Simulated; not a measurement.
# SrCl2 (Fm-3m): V_Cl, q = 0

How does the lattice of SrCl2 (Fm-3m) respond to V_Cl at charge 0, and which states lie at the filling edge? The model is a cell of 48 host atoms with 1 Cl taken out.

Calculated with an electronic-structure code; plane-wave PAW DFT, r2SCAN; relaxation and single points of a defect supercell.

**1. Set-up**

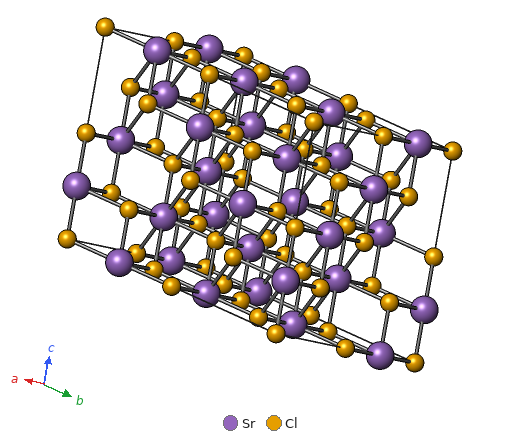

Start, viewed from a free direction; strontium purple, chlorine orange. Some periodic images of atoms are drawn too.

The cell holds 47 atoms: 16 Sr and 31 Cl. Cell: a = 12.115 Å, b = 12.115 Å, c = 12.115 Å, α = 109.5°, β = 109.5°, γ = 109.5°. It derives from SrCl2 (space group Fm-3m). Nearest the centre at fractional (0.500, 0.500, 0.250): Sr11 at 3.03 Å, Sr16 at 3.03 Å, Sr10 at 3.03 Å, Sr7 at 3.03 Å, Cl47 at 3.50 Å, Cl43 at 3.50 Å, Cl46 at 3.50 Å, Cl37 at 3.50 Å.

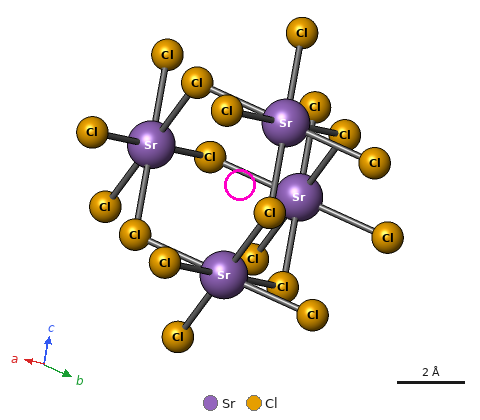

The atoms within 5 Å of the centre. A ring marks the centre wherever it is empty.

Known beforehand: the electronic dielectric constant, 3.02, and the static one, 7.80, from a response run on this crystal (DFPT, PBEsol) at that run's own cell.

The cell's shortest repeat is 12.1 Å.

Spin is on, and the cell's moment is fixed at 1 μB.

**2. Relaxing the atoms, r2SCAN**

Each atom starts 0.05 Å or so off its site in a random direction: a symmetric start keeps its symmetry, and would miss off-centre moves and Jahn–Teller distortions. Forces are taken at the zone centre alone. The electron count is odd, so at least one spin is unpaired; this run locks the moment at 1 μB.

q0_M1.relax_smeared/input.yaml

```yaml
crystal:
  lattice:
    - [-6.99445456, 6.99445456, 6.99445456]
    - [6.99445456, -6.99445456, 6.99445456]
    - [6.99445456, 6.99445456, -6.99445456]
  atoms:
    - { symbol: Sr, position: [0.0, 0.0, 0.0] }
    - { symbol: Sr, position: [0.0, 0.25, 0.75] }
    - { symbol: Sr, position: [0.0, 0.5, 0.5] }
    - { symbol: Sr, position: [0.0, 0.75, 0.25] }
    - { symbol: Sr, position: [0.25, 0.0, 0.75] }
    - { symbol: Sr, position: [0.25, 0.25, 0.5] }
    - { symbol: Sr, position: [0.25, 0.5, 0.25] }
    - { symbol: Sr, position: [0.25, 0.75, 0.0] }
    - { symbol: Sr, position: [0.5, 0.0, 0.5] }
    - { symbol: Sr, position: [0.5, 0.25, 0.25] }
    - { symbol: Sr, position: [0.5, 0.5, 0.0] }
    - { symbol: Sr, position: [0.5, 0.75, 0.75] }
    - { symbol: Sr, position: [0.75, 0.0, 0.25] }
    - { symbol: Sr, position: [0.75, 0.25, 0.0] }
    - { symbol: Sr, position: [0.75, 0.5, 0.75] }
    - { symbol: Sr, position: [0.75, 0.75, 0.5] }
    - { symbol: Cl, position: [0.0, 0.0, 0.25] }
    - { symbol: Cl, position: [0.0, 0.25, 0.0] }
    - { symbol: Cl, position: [0.0, 0.5, 0.75] }
    - { symbol: Cl, position: [0.0, 0.75, 0.5] }
    - { symbol: Cl, position: [0.25, 0.0, 0.0] }
    - { symbol: Cl, position: [0.25, 0.25, 0.75] }
    - { symbol: Cl, position: [0.25, 0.5, 0.5] }
    - { symbol: Cl, position: [0.25, 0.75, 0.25] }
    - { symbol: Cl, position: [0.5, 0.0, 0.75] }
    - { symbol: Cl, position: [0.5, 0.25, 0.5] }
    - { symbol: Cl, position: [0.5, 0.5, 0.25] }
    - { symbol: Cl, position: [0.5, 0.75, 0.0] }
    - { symbol: Cl, position: [0.75, 0.0, 0.5] }
    - { symbol: Cl, position: [0.75, 0.25, 0.25] }
    - { symbol: Cl, position: [0.75, 0.5, 0.0] }
    - { symbol: Cl, position: [0.75, 0.75, 0.75] }
    - { symbol: Cl, position: [0.0, 0.0, 0.75] }
    - { symbol: Cl, position: [0.0, 0.25, 0.5] }
    - { symbol: Cl, position: [0.0, 0.5, 0.25] }
    - { symbol: Cl, position: [0.0, 0.75, 0.0] }
    - { symbol: Cl, position: [0.25, 0.0, 0.5] }
    - { symbol: Cl, position: [0.25, 0.25, 0.25] }
    - { symbol: Cl, position: [0.25, 0.5, 0.0] }
    - { symbol: Cl, position: [0.25, 0.75, 0.75] }
    - { symbol: Cl, position: [0.5, 0.0, 0.25] }
    - { symbol: Cl, position: [0.5, 0.25, 0.0] }
    - { symbol: Cl, position: [0.5, 0.5, 0.75] }
    - { symbol: Cl, position: [0.5, 0.75, 0.5] }
    - { symbol: Cl, position: [0.75, 0.0, 0.0] }
    - { symbol: Cl, position: [0.75, 0.25, 0.75] }
    - { symbol: Cl, position: [0.75, 0.5, 0.5] }
    - { symbol: Cl, position: [0.75, 0.75, 0.25] }
  supercell: [1, 1, 1]
  defects: [{ vacancy: 26 }]
basis:
  ecutwfc: 500
  xc_grid: 2
hamiltonian:
  xc: r2scan
kpoints:
  mp_grid: { grid: [1, 1, 1] }
magnetization:
  spin_polarized: true
  initial_magnetization: 1
  spin_locking: { lock_magnetization: hard }
scf:
  occupations: { method: fermi_dirac, width: 0.01 }
  max_iter: 80
output:
  forces: true
  charged_corrections: { epsilon: 3.02, static_epsilon: 7.8 }
relax:
  f_tol: 0.01
  max_steps: 80
  random_displacement: { amplitude: 0.05, seed: 7 }
checkpoint:
  write: "../q0_M1.relax_smeared.run"
  compress: false
  write_wavefunctions: true
  write_every: 100000
```

The run is started by

```
> dft run input.yaml --threads 4 --pin off --max-ram 7536MiB --backend cpu --events-out ev --progress --plain --runs-dir out
```

Numbers of over 12 decimals in the logs are rounded to 6 here.

Output:

```text
[... repeated set-up lines and file paths are left out, and long positions are rounded to six places ...]
Warning: This run holds its total moment fixed (magnetization.spin_locking.lock_magnetization: hard) and mixes its density by anderson or broyden (scf.mixing.algorithm, typed or taken by auto). [...]
Engine: dft, x86_64-unknown-linux-gnu
Pseudopotentials: kind: paw
Pseudopotential: Sr, paw, valence charge 10, recommended cutoff 500 eV (meta_gga), Sr.paw
Pseudopotential: Cl, paw, valence charge 7, recommended cutoff 500 eV (meta_gga), Cl.paw
Functional definition: r2SCAN
  parameter k0 = 0.174
  parameter k1 = 0.065
  parameter a1 = 4.9479
  exchange = r2scan_x(k0 = k0, k1 = k1, a1 = a1)
  correlation = r2scan_c
Crystal: 47 atoms, lattice volume = 1368.742 Å³
Basis set: ecut = 500 eV, 34881 PW (Γ), exchange–correlation on 180×180×180 points (8 copies of the dense FFT grid, shifted against one another)
Bands: 236, of which v1, the nominal top of the filled ones, is band 189 counted from 1 (188 counted from 0)
Symmetry: 1 space group operations
k-points: 1
Non-local potential: Sr, projectors of the file, l = 0: 3, l = 1: 2, l = 2: 2
Non-local potential: Cl, projectors of the file, l = 0: 2, l = 1: 2, l = 2: 2
PAW form: soft (Blöchl's): semilocal exchange-correlation on the pseudo side does not see the compensation charge
PAW frozen core: Sr, regenerated for the run's functional (the file was generated under x = pbe(κ = 0.804, μ = 0.219515), c = pbe(β = 0.066725))
PAW frozen core: Cl, regenerated for the run's functional (the file was generated under x = pbe(κ = 0.804, μ = 0.219515), c = pbe(β = 0.066725))
PAW one-centre angular grid: Sr, 302 points (default); XC on 160 Gauss nodes
PAW one-centre angular grid: Cl, 302 points (default); XC on 160 Gauss nodes
Initial density: superposition of atomic densities (chi_scale 0.1, normalization cell, long waves kept (reshape's long-wave potential 0.18 eV rms))
Starting moments: Σ|m| = 1 μB on 47 of 47 sites
Initial wavefunctions: pseudopotential atomic-orbital guess
Functional: x = r2scan, c = r2scan; τ floored in thin density (d = 2e-4 eV/Å³)
SCF iter   1: F=—  HF=-90616.832360 eV  |F-HF|=—  |Δ(HF+E_count)|=         —  Δρ=1.97e-2 (↑1.96e-2 ↓1.97e-2)  dr2=3.77e1  dr2_τ=3.98e-1  dr2_m=3.14e-2  M=1.000 μB ∫|m|=1.034 μB  β_m=1.20  ethr=3.10e-3  ⟨swp⟩=13.0  Hψ=3172  notcnv=0  defer=18
preconditioner: auto → Resta (q_TF=auto, 2.201 Å⁻¹)  ε∞=4.8  [insulator: Δε(μ)=1.431 eV  Ē_g=7.055 eV  σ=0.010 eV  W_gap=1.00  n_scr=248 (ndim 8)  ℏωp=13.7 eV  f_vac=0.014  D(μ)=0.00/eV (n_scr^D=0)  ε∞_Penn≈4.8]
spin=Collinear: Resta preconditioning applied to the charge; magnetization (m = ρ↑ − ρ↓) channel mixes plain (no charge-response kernel on spin).
SCF iter   2: F=—  HF=-90609.815042 eV  |F-HF|=—  |Δ(HF+E_count)|=    7.02e0  Δρ=1.30e-2 (↑1.30e-2 ↓1.30e-2)  dr2=1.81e1  dr2_τ=4.06e-2  dr2_m=6.43e-4  M=1.000 μB ∫|m|=1.078 μB  β_m=1.20  ethr=3.10e-3  ⟨swp⟩=4.0  Hψ=759  notcnv=0  defer=82  κ⁻¹=1.0e0(r=1)
SCF iter   3: F=—  HF=-90603.231778 eV  |F-HF|=—  |Δ(HF+E_count)|=    6.58e0  Δρ=4.44e-3 (↑4.33e-3 ↓4.44e-3)  dr2=2.32e0  dr2_τ=1.10e-2  dr2_m=1.91e-3  M=1.000 μB ∫|m|=1.042 μB  β_m=1.20  ethr=3.10e-3  ⟨swp⟩=5.5  Hψ=814  notcnv=0  defer=82  κ⁻¹=3.2e-2(r=2)
SCF iter   4: F=—  HF=-90602.817015 eV  |F-HF|=—  |Δ(HF+E_count)|=   4.15e-1  Δρ=3.46e-3 (↑3.46e-3 ↓3.43e-3)  dr2=9.25e-1  dr2_τ=7.96e-3  dr2_m=4.12e-4  M=1.000 μB ∫|m|=1.045 μB  β_m=1.20  ethr=6.15e-4  ⟨swp⟩=4.5  Hψ=1283  notcnv=0  defer=87  κ⁻¹=8.8e-3(r=3)
SCF iter   5: F=—  HF=-90602.745239 eV  |F-HF|=—  |Δ(HF+E_count)|=   7.18e-2  Δρ=1.11e-3 (↑1.11e-3 ↓1.08e-3)  dr2=8.32e-2  dr2_τ=1.21e-3  dr2_m=8.20e-4  M=1.000 μB ∫|m|=1.044 μB  β_m=1.20  ethr=2.45e-4  ⟨swp⟩=4.5  Hψ=809  notcnv=0  defer=87  κ⁻¹=1.0e-3(r=4)
SCF iter   6: F=—  HF=-90602.760066 eV  |F-HF|=—  |Δ(HF+E_count)|=   1.48e-2  Δρ=8.07e-4 (↑7.86e-4 ↓8.07e-4)  dr2=3.93e-2  dr2_τ=3.82e-4  dr2_m=1.16e-4  M=1.000 μB ∫|m|=1.039 μB  β_m=1.20  ethr=2.21e-5  ⟨swp⟩=4.0  Hψ=793  notcnv=0  defer=87  κ⁻¹=4.4e-4(r=5)
SCF iter   7: F=—  HF=-90602.782114 eV  |F-HF|=—  |Δ(HF+E_count)|=   2.20e-2  Δρ=2.75e-4 (↑2.75e-4 ↓2.75e-4)  dr2=4.86e-3  dr2_τ=5.90e-5  dr2_m=9.94e-5  M=1.000 μB ∫|m|=1.037 μB  β_m=1.20  ethr=1.04e-5  ⟨swp⟩=4.0  Hψ=667  notcnv=0  defer=87  κ⁻¹=1.2e-4(r=6)
SCF iter   8: F=—  HF=-90602.785961 eV  |F-HF|=—  |Δ(HF+E_count)|=   3.85e-3  Δρ=2.24e-4 (↑2.19e-4 ↓2.24e-4)  dr2=1.98e-3  dr2_τ=4.29e-5  dr2_m=3.25e-6  M=1.000 μB ∫|m|=1.036 μB  β_m=1.20  ethr=1.29e-6  ⟨swp⟩=3.5  Hψ=589  notcnv=0  defer=87  κ⁻¹=1.7e-5(r=7)
SCF iter   9: F=—  HF=-90602.785326 eV  |F-HF|=—  |Δ(HF+E_count)|=   6.35e-4  Δρ=7.54e-5 (↑6.91e-5 ↓7.54e-5)  dr2=2.75e-4  dr2_τ=6.10e-6  dr2_m=9.02e-6  M=1.000 μB ∫|m|=1.037 μB  β_m=1.20  ethr=5.25e-7  ⟨swp⟩=2.5  Hψ=628  notcnv=0  defer=87  κ⁻¹=7.2e-6(r=8)
SCF iter  10: F=—  HF=-90602.785754 eV  |F-HF|=—  |Δ(HF+E_count)|=   4.28e-4  Δρ=3.42e-5 (↑3.29e-5 ↓3.42e-5)  dr2=2.97e-5  dr2_τ=1.30e-6  dr2_m=3.44e-7  M=1.000 μB ∫|m|=1.036 μB  β_m=1.20  ethr=7.29e-8  ⟨swp⟩=3.0  Hψ=721  notcnv=0  defer=87  κ⁻¹=1.6e-6(r=8)
SCF iter  11: F=—  HF=-90602.785805 eV  |F-HF|=—  |Δ(HF+E_count)|=   5.07e-5  Δρ=2.29e-5 (↑2.29e-5 ↓2.27e-5)  dr2=1.28e-5  dr2_τ=5.80e-7  dr2_m=9.55e-8  M=1.000 μB ∫|m|=1.036 μB  β_m=1.20  ethr=7.89e-9  ⟨swp⟩=2.5  Hψ=715  notcnv=0  defer=87  κ⁻¹=3.6e-6(r=8)
SCF iter  12: F=—  HF=-90602.785843 eV  |F-HF|=—  |Δ(HF+E_count)|=   3.79e-5  Δρ=6.11e-6 (↑6.11e-6 ↓5.77e-6)  dr2=1.09e-6  dr2_τ=3.68e-8  dr2_m=7.42e-8  M=1.000 μB ∫|m|=1.036 μB  β_m=1.20  ethr=6.63e-10  ⟨swp⟩=3.0  Hψ=1773  notcnv=0  κ⁻¹=1.5e-6(r=8)
SCF iter  13: F=-90602.785841 eV  HF=-90602.785842 eV  |F-HF|=2.46e-7  |Δ(HF+E_count)|=   9.64e-7  Δρ=2.26e-6 (↑2.17e-6 ↓2.26e-6)  dr2=2.29e-7  dr2_τ=5.80e-9  dr2_m=6.44e-9  M=1.000 μB ∫|m|=1.036 μB  ethr=2.88e-10  ⟨swp⟩=4.5  Hψ=1237  notcnv=0
SCF 1 converged in 13 iterations: F = -90602.785841 eV  dr2 = 2.29e-7
  greatest PAW one-centre occupation: 0.988 electrons in one spin orbital (limit 2), on the Sr atom at site 10 (counted from 0), in its partial waves of l = 0
relax step   1: F+E_penalty+E_count = -90602.78584138 eV  Δ(F+E_penalty+E_count) = +0.000e0 eV  max|allowed force component| = 2.422e-1 eV/Å  Δτ_max = 0.0000 Å  (13 SCF iters, dr2 threshold 2.50e-6 eV, accepted)
[... the SCF cycles and remarks between the steps are left out from here to the last step ...]
relax step   2: F+E_penalty+E_count = -90602.96140839 eV  Δ(F+E_penalty+E_count) = -1.756e-1 eV  max|allowed force component| = 1.447e-1 eV/Å  Δτ_max = 0.1070 Å  (9 SCF iters, dr2 threshold 3.67e-6 eV, accepted)
relax step   3: F+E_penalty+E_count = -90602.99200121 eV  Δ(F+E_penalty+E_count) = -3.059e-2 eV  max|allowed force component| = 5.869e-3 eV/Å  Δτ_max = 0.0380 Å  (9 SCF iters, dr2 threshold 1.31e-6 eV, accepted)
iter 1 solved again at ethr=3.02e-11 eV; its pass at ethr=3.10e-3 eV (dr2=1.14e-7 eV) is discarded
SCF iter   1: F=—  HF=-90602.992001 eV  |F-HF|=—  |Δ(HF+E_count)|=         —  Δρ=1.48e-6 (↑1.48e-6 ↓1.40e-6)  dr2=1.14e-7  dr2_τ=1.78e-9  dr2_m=7.33e-10  M=1.000 μB ∫|m|=1.038 μB  β_m=1.20  ethr=3.02e-11  ⟨swp⟩=1.0  Hψ=1470  notcnv=0  defer=86
SCF iter   2: F=-90602.992001 eV  HF=-90602.992001 eV  |F-HF|=6.64e-8  |Δ(HF+E_count)|=   6.43e-9  Δρ=1.07e-6 (↑1.07e-6 ↓1.06e-6)  dr2=7.22e-8  dr2_τ=9.52e-10  dr2_m=4.35e-11  M=1.000 μB ∫|m|=1.038 μB  ethr=2.65e-11  ⟨swp⟩=2.0  Hψ=1315  notcnv=0
SCF 4 converged in 2 iterations: F = -90602.992001 eV  dr2 = 7.22e-8
relax step   4: F+E_penalty+E_count = -90602.99200123 eV  Δ(F+E_penalty+E_count) = -1.481e-8 eV  max|allowed force component| = 5.868e-3 eV/Å  Δτ_max = 0.0000 Å  (2 SCF iters, accepted)
NSCF: frozen V_eff on 1 k-points
the band table was solved once a step of the walk had ended and its energy, with any forces and stress, was formed, with the checks that follow a solve (2325 applications of the Hamiltonian). They found nothing against the state; [...]
iter 1 solved again at ethr=1.92e-11 eV; its pass at ethr=3.10e-3 eV (dr2=7.22e-8 eV) is discarded
SCF iter   1: F=—  HF=-90602.992001 eV  |F-HF|=—  |Δ(HF+E_count)|=         —  Δρ=1.07e-6 (↑1.07e-6 ↓1.06e-6)  dr2=7.21e-8  dr2_τ=9.52e-10  dr2_m=4.39e-11  M=1.000 μB ∫|m|=1.038 μB  β_m=1.20  ethr=1.92e-11  ⟨swp⟩=1.0  Hψ=1314  notcnv=0
SCF iter   2: F=-90602.992001 eV  HF=-90602.992001 eV  |F-HF|=4.92e-8  |Δ(HF+E_count)|=   2.34e-8  Δρ=8.13e-7 (↑8.13e-7 ↓8.11e-7)  dr2=4.72e-8  dr2_τ=5.08e-10  dr2_m=4.15e-12  M=1.000 μB ∫|m|=1.038 μB  ethr=1.91e-11  ⟨swp⟩=2.5  Hψ=951  notcnv=0
SCF 5 converged in 2 iterations: F = -90602.992001 eV  dr2 = 4.72e-8
NSCF: frozen V_eff on 1 k-points
the band table was solved once a step of the walk had ended and its energy, with any forces and stress, was formed, with the checks that follow a solve (1783 applications of the Hamiltonian). They found nothing against the state; [...]
SCF converged after 2 iterations
Stability not checked: this state was not tested for a lower state beside it, because the mixer in use, unlike msr1, does not test its closes by its own steps (another_mixer; see scf.mixing.algorithm and scf.lower_state_search)
Magnetization: 1.0000 μB (189.0000 up, 188.0000 down)
Absolute magnetization: 1.0371 μB (∫|ρ↑−ρ↓|, with the PAW one-centre terms)
Spin contamination: 0.0007 ħ² per cell (⟨S²⟩ above its minimum at these occupations)
Per-site moments (μB) at R_I (Å): [(0.000839658, 1.246573), (0.000855563, 1.245884), (0.000843847, 1.246533), [... 44 left out ...]
Free energy (F): -90602.992001 eV
Harris-Foulkes:  -90602.992001 eV  (|F-HF|=4.92e-8)
Internal energy: -90602.992001 eV  (E = F + TS)
E sigma→0 (E₀):  -90602.992001 eV
Fermi energy:    7.364098 (↑ 7.665084, ↓ 5.186817) eV
--- Per-component energies (eV) ---
  E_band       = -2666.452899
  E_kinetic    = 8923.656080
  E_local      = -19125.452014  (includes V_loc(G=0)·N_el)
  E_nonlocal   = 4095.660260
  E_hartree    = 5317.727293
  E_xc         = -5865.287989
  E_vxc        = -7044.935958  (∫ρ·V_xc dr)
  E_paw        = -64113.858015  (= ΣΔE_a)
  E_vpaw       = -521.369999  (= ΣTr[D̂ρ^β])
  E_aug_tail   = 0.001096  (compensation charges beyond the density's cutoff)
  E_vtau       = 370.532651  (kinetic-family band-sum trace: ∫τ·v_τ [+ j·A + Jᵃ·Aᵃ] dr)
  E_ewald      = -19828.873516
  E_core_change = -6.565195  (= ΣΔE_core)
  E_smearing   = -0.000000  (= −TS)
  E_closure    = -0.000000  (closes the sum)
  Σ components = -90602.992001   (vs F -90602.992001, Δ=0.00e0)
--- Forces (eV/Å), atoms counted from 1 ---
  atom   1  Sr     0.00090908     0.00132547    -0.00040545
  atom   2  Sr    -0.00016069    -0.00462375    -0.00392667
  [... 4 atoms left out ...]
  atom   7  Sr    -0.00048291     0.00348671    -0.00015499
  [... 2 atoms left out ...]
  atom  10  Sr     0.00071683    -0.00171448    -0.00248580
  atom  11  Sr    -0.00501745    -0.00257177     0.00151512
  [... 4 atoms left out ...]
  atom  16  Sr     0.00148847    -0.00102528    -0.00118087
  [... 20 atoms left out ...]
  atom  37  Cl    -0.00202153    -0.00363820    -0.00341241
  atom  38  Cl    -0.00037263     0.00080341     0.00105909
  [... 2 atoms left out ...]
  atom  41  Cl     0.00314932     0.00036307     0.00302426
  [... 1 atom left out ...]
  atom  43  Cl     0.00199536    -0.00252971    -0.00188822
  [... 2 atoms left out ...]
  atom  46  Cl    -0.00085718     0.00395531     0.00320907
  atom  47  Cl    -0.00227476    -0.00342910    -0.00586370
  max |Σ_I F_I| component: 2.75e-4 eV/Å
--- Band table (eV) ---
  k-point 0 ↑: bands = ["-31.3638", "-31.3624", "-31.3621", "-31.3612", [... 228 left out ...] "10.4402", "10.7559", "10.7560", "10.7563"]
  k-point 0 ↓: bands = ["-31.3631", "-31.3617", "-31.3614", "-31.3605", [... 228 left out ...] "10.4606", "10.7665", "10.7666", "10.7668"]
--- Relaxed structure (4 steps of the walk, 4 accepted, 0 SCFs on fresh bases) ---
  F+E_penalty+E_count = -90602.99200123 eV   max|allowed force component| = 5.868e-3 eV/Å
  atoms:
    - { symbol: Sr, position: [-0.000136, 0.000654, -0.000230] }
    - { symbol: Sr, position: [-0.000184, 0.250135, 0.750298] }
    [... 4 atoms left out ...]
    - { symbol: Sr, position: [0.249351, 0.500046, 0.249686] }
    [... 2 atoms left out ...]
    - { symbol: Sr, position: [0.499202, 0.249981, 0.249593] }
    - { symbol: Sr, position: [0.499315, 0.500143, 0.000408] }
    [... 4 atoms left out ...]
    - { symbol: Sr, position: [0.749152, 0.749894, 0.499455] }
    [... 20 atoms left out ...]
    - { symbol: Cl, position: [0.253602, 0.254288, 0.249911] }
    - { symbol: Cl, position: [0.252913, 0.500008, 0.003513] }
    [... 2 atoms left out ...]
    - { symbol: Cl, position: [0.499133, 0.253624, 0.003472] }
    [... 1 atom left out ...]
    - { symbol: Cl, position: [0.499443, 0.745968, 0.495792] }
    [... 2 atoms left out ...]
    - { symbol: Cl, position: [0.744869, 0.499890, 0.495490] }
    - { symbol: Cl, position: [0.745912, 0.746625, 0.249978] }
```

Wall time 84 s (4 threads of Intel Xeon Platinum 8488C (Sapphire Rapids), shared host); peak memory 3.2 GiB.

The steps of the relaxation:

| step | energy less that of the first step (eV) | largest force component (eV/Å) |
| --- | --- | --- |
| 1 | 0.0000 | 0.2422 |
| 2 | -0.1756 | 0.1447 |
| 3 | -0.2062 | 0.0059 |
| 4 | -0.2062 | 0.0059 |

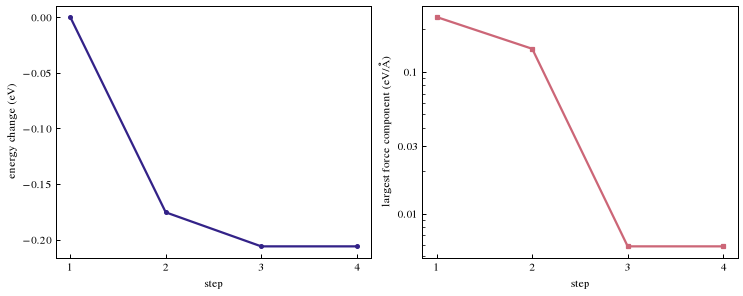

Energy and largest force along the relaxation.

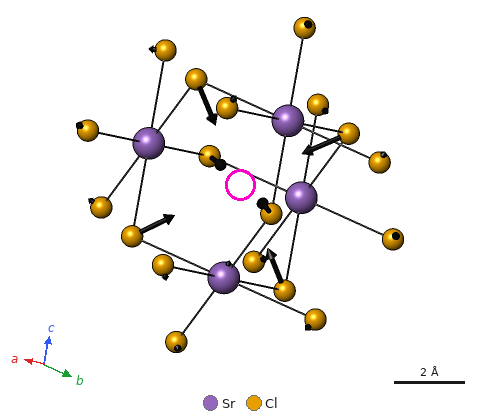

Displacements in the relaxation from the typed sites near the centre, exaggerated, the mean shift taken out; the longest in the cell stands for 0.06 Å. A ring marks the centre wherever it is empty.

The atoms that moved most (Å, from the sites as typed, ahead of the random displacement, the mean shift of all atoms taken out):

| atom | dx | dy | dz | length |
| --- | --- | --- | --- | --- |
| Cl37 | 0.001 | 0.002 | 0.060 | 0.060 |
| Cl46 | 0.000 | -0.059 | -0.001 | 0.059 |
| Cl43 | -0.057 | 0.003 | 0.001 | 0.057 |
| Cl38 | 0.001 | 0.053 | 0.000 | 0.053 |
| Cl41 | 0.052 | 0.001 | -0.001 | 0.052 |
| Cl47 | 0.001 | 0.003 | -0.048 | 0.048 |
| Cl40 | -0.008 | 0.005 | -0.008 | 0.013 |
| Cl34 | 0.007 | -0.006 | -0.007 | 0.012 |

The largest force component ends at 0.0059 eV/Å, within the tolerance of 0.01 eV/Å. The energy fell by 0.21 eV, counted from the randomly displaced start.

The atoms nearest to the centre after the run:

| atom | distance (Å) |
| --- | --- |
| Sr11 | 3.022 |
| Sr16 | 3.023 |
| Sr10 | 3.024 |
| Sr7 | 3.035 |
| Cl46 | 3.431 |
| Cl37 | 3.441 |
| Cl41 | 3.442 |
| Cl43 | 3.443 |
| Cl47 | 3.445 |
| Cl38 | 3.452 |

(Continued in part 2 of 2.)

[Logs are printed without paths, hosts, clocks, repeated set-up lines and the standing remarks that a program may print on its own settings, such as how far it seeks lower states.]

[Hosts, paths, dates, database ids (printed as entryN), source tags and the programs' standing remarks are cut or masked in the printed files.]

[A defect's name tells the site on which it was built; relaxed atoms can leave that site.]

[For some hosts the program warned that the k-mesh of the response run may be too coarse for force constants and the static dielectric constant; such warnings are not shown here.]
